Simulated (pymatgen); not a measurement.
# Which form of CuSeO₃?

CuSeO₃ is shown here in two structures: orthorhombic Pnma with a = 6.152 Å, b = 7.307 Å and c = 5.477 Å, and orthorhombic Pbca with a = 5.949 Å, b = 12.254 Å and c = 6.992 Å; both cells were computed by DFT. Both X-ray powder patterns were calculated from the crystal structure from 1° to 30° for Cu Kα₁ radiation (1.5406 Å) (kinematic theory, neutral, spherical atoms, B factors of 0.9 to 1.3 Å²). Lines under 1 % of the strongest are left out.

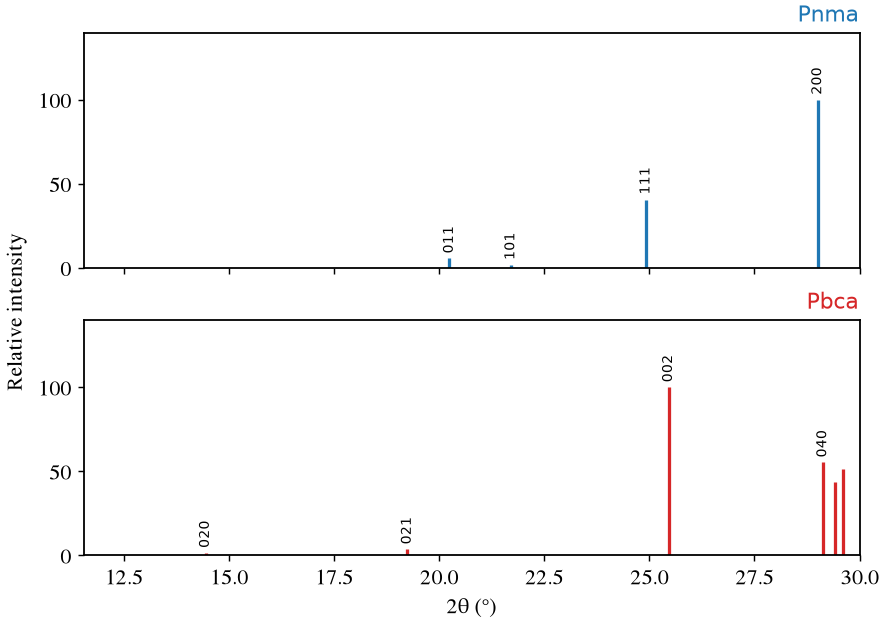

A line at 29.61° (52 %) points to Pbca: Pnma has none within 0.6° of it. The Pnma form takes 12.3 Å³ an atom, the Pbca form 12.7 Å³. The simulation doesn't tell which of the two is stable.

Run times and hardware (pymatgen, X-ray powder pattern, CuSeO3): 2 runs, 1.5 to 1.6 s each, on 1 thread of Arm Neoverse V1, shared host.
